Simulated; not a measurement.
## Single-point calculation of SrPd2As2

SrPd2As2 (I4/mmm, 5 atoms in the cell), computed with DFT, PBE, plane waves, PAW, no spin polarisation.

The structure derives from a Materials Project entry.

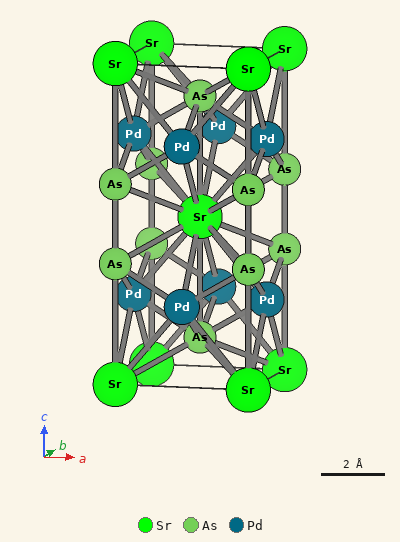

Figure 1. The input geometry (ball-and-stick view of the cell 2 times as large as that of the calculation, set on its symmetry axes, seen at an oblique angle).

### Input file
```yaml
crystal:
  lattice:
    - [-2.2132254659, 2.2132254659, 5.2103647504]
    - [2.2132254659, -2.2132254659, 5.2103647504]
    - [2.2132254659, 2.2132254659, -5.2103647504]
  atoms:
    - { symbol: Sr, position: [0.0, 0.0, 0.0] }
    - { symbol: As, position: [0.6242239913, 0.6242239913, 0.0] }
    - { symbol: As, position: [0.3757760087, 0.3757760087, 0.0] }
    - { symbol: Pd, position: [0.75, 0.25, 0.5] }
    - { symbol: Pd, position: [0.25, 0.75, 0.5] }
basis:
  ecutwfc: 420
kpoints:
  mp_grid: { grid: [6, 6, 6] }
  band_path:
    path:
      - [[0.0, 0.0, 0.0], [0.0, 0.0, 0.5], [0.25, 0.25, 0.25], [0.0, 0.5, 0.0], [0.0, 0.0, 0.0], [0.5, 0.5, -0.5], [0.29510816, 0.70489184, -0.29510816]]
      - [[-0.29510816, 0.29510816, 0.29510816], [0.0, 0.0, 0.0]]
      - [[0.0, 0.0, 0.5], [-0.09021631, 0.09021631, 0.5]]
      - [[0.5, 0.5, -0.09021631], [0.5, 0.5, -0.5]]
    npoints: 14
hamiltonian:
  xc: pbe
scf:
  occupations: { method: fermi_dirac, width: 0.15 }
  n_extra_bands: 12
output:
  forces: true
  stress: true
  eigenvalues: true
  populations: true
  dos: { projected: true, de: 0.02, nscf_kmesh: { grid: [9, 9, 9] } }
  bader: true
  write_density: true
  write_potential: true
  elf: true
  volumetric_format: npy
```

Machine: 1 thread of Intel Xeon @ 2.50GHz (Skylake/Cascade Lake), 192 GiB of memory available, shared host.

Run as:
```bash
dft run input.yaml --threads 1 --pin off --max-ram 2560MiB --backend cpu --events-out ev --progress --plain --runs-dir out
```

### Output
```
scf.n_extra_bands = 12 over 38 filled bands (N_el = 76.0): the run solves 50 bands
Engine: dft, x86_64-unknown-linux-gnu
Pseudopotentials: kind: paw
Pseudopotential: Sr, paw, valence charge 10, recommended cutoff 420 eV (normal), Sr.paw
Pseudopotential: As, paw, valence charge 15, recommended cutoff 420 eV (normal), As.paw
Pseudopotential: Pd, paw, valence charge 18, recommended cutoff 420 eV (normal), Pd.paw
Functional definition: PBE
  parameter kappa = 0.804
  parameter beta = 0.06672455060314922
  exchange = pbe_x(kappa = kappa, mu = beta*pi^2/3)
  correlation = pbe_c(beta = beta)
Crystal: 5 atoms, lattice volume = 102.089 Å³
Basis set: ecut = 420 eV, 2009 PW (Γ), exchange–correlation on 90×90×90 points (8 copies of the dense FFT grid, shifted against one another)
Bands: 50, of which v1, the nominal top of the filled ones, is band 38 counted from 1 (37 counted from 0)
Symmetry: 16 space group operations
Space group: I4/mmm (ITA 139), of the structure as read, at distance tolerance 4.7e-5 Å
k-points: 30 of 216
Non-local potential: Sr, projectors of the file, l = 0: 3, l = 1: 2, l = 2: 2
Non-local potential: As, projectors of the file, l = 0: 2, l = 1: 2, l = 2: 3, l = 3: 1
Non-local potential: Pd, projectors of the file, l = 0: 2, l = 1: 2, l = 2: 2, l = 3: 1
PAW form: soft (Blöchl's): semilocal exchange-correlation on the pseudo side does not see the compensation charge
PAW one-centre angular grid: Sr, 110 points (default); XC on 64 Gauss nodes
PAW one-centre angular grid: As, 590 points (default); XC on 64 Gauss nodes
PAW one-centre angular grid: Pd, 590 points (default); XC on 64 Gauss nodes
Initial density: superposition of atomic densities (neutral atoms: chi_scale 0, normalization atom), corrected by the library's trained network
Initial wavefunctions: pseudopotential atomic-orbital guess
Functional: x = pbe(κ = 0.804, μ = 0.2195149727645171), c = pbe(β = 0.06672455060314922)
SCF iter   1: F=—  HF=-27206.106978 eV  |F-HF|=—  |Δ(HF+E_count)|=         —  Δρ=2.75e-3  dr2=1.59e-2  ethr=1.77e-3  ⟨swp⟩=7.6  Hψ=6536  notcnv=0  defer=16
preconditioner: auto → Kerker (q_TF=auto, 2.597 Å⁻¹)  [metal: Δε(μ)=0.048 eV  Ē_g=10.924 eV  σ=0.150 eV  W_gap=0.08  n_scr=32 (ndim 8)  ℏωp=22.7 eV  f_vac=0.001  D(μ)=2.25/eV (n_scr^D=10)]
SCF iter   2: F=—  HF=-27206.112642 eV  |F-HF|=—  |Δ(HF+E_count)|=   5.66e-3  Δρ=1.09e-3  dr2=1.64e-3  ethr=2.10e-5  ⟨swp⟩=2.0  Hψ=2101  notcnv=0  defer=16
SCF iter   3: F=—  HF=-27206.112666 eV  |F-HF|=—  |Δ(HF+E_count)|=   2.36e-5  Δρ=6.36e-4  dr2=7.02e-4  ethr=2.16e-6  ⟨swp⟩=1.2  Hψ=1447  notcnv=0  defer=16
SCF iter   4: F=—  HF=-27206.112622 eV  |F-HF|=—  |Δ(HF+E_count)|=   4.35e-5  Δρ=1.24e-4  dr2=2.15e-5  ethr=9.23e-7  ⟨swp⟩=2.0  Hψ=1899  notcnv=0  defer=16
SCF iter   5: F=—  HF=-27206.112698 eV  |F-HF|=—  |Δ(HF+E_count)|=   7.59e-5  Δρ=6.39e-5  dr2=4.22e-6  ethr=2.83e-8  ⟨swp⟩=2.0  Hψ=2349  notcnv=0  defer=16
SCF iter   6: F=—  HF=-27206.112699 eV  |F-HF|=—  |Δ(HF+E_count)|=   7.66e-7  Δρ=2.44e-5  dr2=1.43e-6  ethr=5.55e-9  ⟨swp⟩=2.0  Hψ=2029  notcnv=0  defer=16
SCF iter   7: F=—  HF=-27206.112699 eV  |F-HF|=—  |Δ(HF+E_count)|=   1.17e-7  Δρ=1.23e-5  dr2=4.54e-7  ethr=1.89e-9  ⟨swp⟩=2.1  Hψ=1874  notcnv=0  defer=16
SCF iter   8: F=-27206.112699 eV  HF=-27206.112699 eV  |F-HF|=7.64e-8  |Δ(HF+E_count)|=   5.50e-8  Δρ=5.02e-6  dr2=8.99e-8  ethr=1.32e-10  ⟨swp⟩=13.4  Hψ=10318  notcnv=0
SCF 1 converged in 8 iterations: F = -27206.112699 eV  dr2 = 8.99e-8
  greatest PAW one-centre occupation: 0.999 electrons in one spin orbital (limit 2), on the As atom at site 2 (counted from 0), in its partial waves of l = 2
NSCF: frozen V_eff on 130 k-points
NSCF: frozen V_eff on 75 k-points
SCF converged after 8 iterations
Free energy (F): -27206.112699 eV
Harris-Foulkes:  -27206.112699 eV  (|F-HF|=7.64e-8)
Internal energy: -27205.943705 eV  (E = F + TS)
E sigma→0 (E₀):  -27206.028202 eV
Entropy (-TS):   -0.168994 eV (-33.799 meV/atom)
Fermi energy:    13.303450 eV
--- Per-component energies (eV) ---
  E_band       = -953.361296
  E_kinetic    = 1481.894704
  E_local      = -9273.481565  (includes V_loc(G=0)·N_el)
  E_nonlocal   = -702.568241
  E_hartree    = 4263.563811
  E_xc         = -670.275613
  E_vxc        = -745.563311  (∫ρ·V_xc dr)
  E_paw        = -13868.818939  (= ΣΔE_a)
  E_vpaw       = -240.794667  (= ΣTr[D̂ρ^β])
  E_aug_tail   = 0.000411  (compensation charges beyond the density's cutoff)
  E_ewald      = -8436.258273
  E_smearing   = -0.168994  (= −TS)
  E_closure    = 0.000000  (closes the sum)
  Σ components = -27206.112699   (vs F -27206.112699, Δ=0.00e0)
--- Forces (eV/Å), atoms counted from 1 ---
  atom   1  Sr    -0.00000000     0.00000000    -0.00000000
  atom   2  As     0.00000000     0.00000000    -0.00026059
  atom   3  As     0.00000000     0.00000000     0.00026059
  atom   4  Pd     0.00000000     0.00000000     0.00000000
  atom   5  Pd    -0.00000000    -0.00000000     0.00000000
  max |Σ_I F_I| component: 1.43e-17 eV/Å
--- Stress (GPa, compression-positive) ---
       -0.003572       0.000000       0.000000
        0.000000      -0.003572       0.000000
        0.000000       0.000000       0.002721
  P = ⅓ Tr σ = -0.0015 GPa (-0.015 kbar)
--- Band table (eV; the first three rows and the last of 30) ---
  k-point 0: bands = ["-71.1762", "-71.1703", "-36.9511", "-36.9511", "-36.9420", "-36.9323", "-36.9024", "-36.9024", "-22.7000", "-22.6565", "-22.6565", "-22.6333", "-22.6333", "-22.6283", "-22.5841", "-22.5827", "-22.5805", "-22.5774", "-21.9077", "-3.9633", "-3.9515", "-3.9515", "0.6464", "3.0081", "7.2104", "8.6249", "8.6249", "9.2845", "9.7418", "10.0234", "10.0234", "10.8339", "10.9460", "11.1591", "11.9267", "11.9267", "11.9748", "13.8312", "13.8312", "14.1691", "15.0934", "17.1313", "17.2102", "17.4932", "17.9360", "19.0838", "19.5202", "19.5202", "21.5644", "21.5644"]
  k-point 1: bands = ["-71.1755", "-71.1710", "-36.9525", "-36.9407", "-36.9378", "-36.9335", "-36.9160", "-36.9013", "-22.7000", "-22.6569", "-22.6566", "-22.6336", "-22.6334", "-22.6283", "-22.5840", "-22.5824", "-22.5805", "-22.5775", "-21.9057", "-3.9925", "-3.9721", "-3.9571", "0.8767", "3.0084", "7.4710", "8.2776", "8.7990", "9.4773", "9.5353", "9.5906", "10.5969", "10.7176", "10.8100", "10.8917", "10.9574", "11.7110", "12.4812", "12.8080", "13.1284", "15.9225", "15.9245", "16.8868", "17.5554", "17.9506", "18.5034", "18.6638", "19.4052", "19.5099", "20.5770", "21.4328"]
  k-point 2: bands = ["-71.1740", "-71.1725", "-36.9553", "-36.9432", "-36.9382", "-36.9358", "-36.9113", "-36.8991", "-22.7000", "-22.6576", "-22.6569", "-22.6343", "-22.6336", "-22.6283", "-22.5840", "-22.5819", "-22.5808", "-22.5776", "-21.9015", "-4.0368", "-4.0130", "-3.9466", "1.2082", "3.0311", "7.5892", "8.5017", "8.6696", "9.1351", "9.4923", "9.9275", "10.3720", "10.3848", "10.6340", "10.8416", "10.8598", "11.5455", "12.0078", "12.5037", "12.6126", "15.3098", "16.5436", "17.2187", "17.7215", "18.2087", "18.3760", "19.4705", "20.8162", "20.9136", "21.0530", "21.3745"]
  k-point 29: bands = ["-71.1762", "-71.1703", "-36.9511", "-36.9511", "-36.9421", "-36.9323", "-36.9024", "-36.9024", "-22.7001", "-22.6565", "-22.6565", "-22.6332", "-22.6332", "-22.6284", "-22.5852", "-22.5816", "-22.5799", "-22.5780", "-21.9071", "-3.9968", "-3.9502", "-3.9502", "1.1716", "2.1935", "7.6249", "8.7843", "8.7843", "9.3031", "9.4771", "9.5906", "9.5906", "10.4591", "11.1608", "11.8286", "11.8286", "11.9747", "13.2018", "13.7261", "14.6818", "15.2379", "15.5589", "15.5589", "17.2538", "17.4818", "18.1408", "18.1408", "18.6098", "18.6098", "18.8581", "19.1612"]
--- Löwdin populations: 5 sites ---
  site symbol       q [e]
     0     Sr      8.5242
     1     As     15.9482
     2     As     15.9482
     3     Pd     17.3746
     4     Pd     17.3746
  spilling = 0.010923 (of n_electrons = 76.000000)
--- Bader charges: 5 sites ---
  site symbol  charge [e]  shift [e]
     0     Sr      1.3801     0.0000
     1     As     -0.3483     0.0004
     2     As     -0.3483     0.0004
     3     Pd     -0.3418     0.0004
     4     Pd     -0.3418     0.0004
  estimated error of the sums over rays = 5.9e-4 e
```

### File bader_charges.tsv
```
# site	symbol	x_ang	y_ang	z_ang	partial_charge_e	electrons	volume_ang3	relative_density_drop	shared_charge_e	partial_wave_shift_e
# quadrature_error_electrons = 5.9e-4
0	Sr	0.0000	0.0000	0.0000	1.38013	36.61987	18.80	-	1.38013	0.00000
1	As	0.0000	0.0000	6.5049	-0.34828	33.34828	21.48	-	-0.34828	0.00035
2	As	0.0000	0.0000	3.9159	-0.34831	33.34831	21.48	-	-0.34831	0.00035
3	Pd	0.0000	2.2132	2.6052	-0.34177	46.34177	20.16	-	-0.34177	0.00035
4	Pd	2.2132	0.0000	2.6052	-0.34177	46.34177	20.16	-	-0.34177	0.00035
```

### Key numbers

```json
{"quantity": "outcome", "value": "converged"}
{"quantity": "space group (tolerance 0.01 Å)", "value": "I4/mmm (139)"}
{"quantity": "electrons treated", "value": "76"}
{"quantity": "free energy", "value": "−27206.1127 eV"}
{"quantity": "Fermi energy", "value": "13.303 eV"}
{"quantity": "gap on the k-point mesh", "value": "none (metallic)"}
{"quantity": "pressure", "value": "0.00 GPa"}
{"quantity": "largest force (length of the vector)", "value": "under 0.001 eV/Å"}
{"quantity": "wall time", "value": "2 min"}
{"quantity": "peak memory", "value": "0.69 GiB"}
```

### Notes

These settings are looser than, or depart from, a standard set-up, so the numbers are not reference values for this system. Results for this metal are sensitive to the k-point mesh.
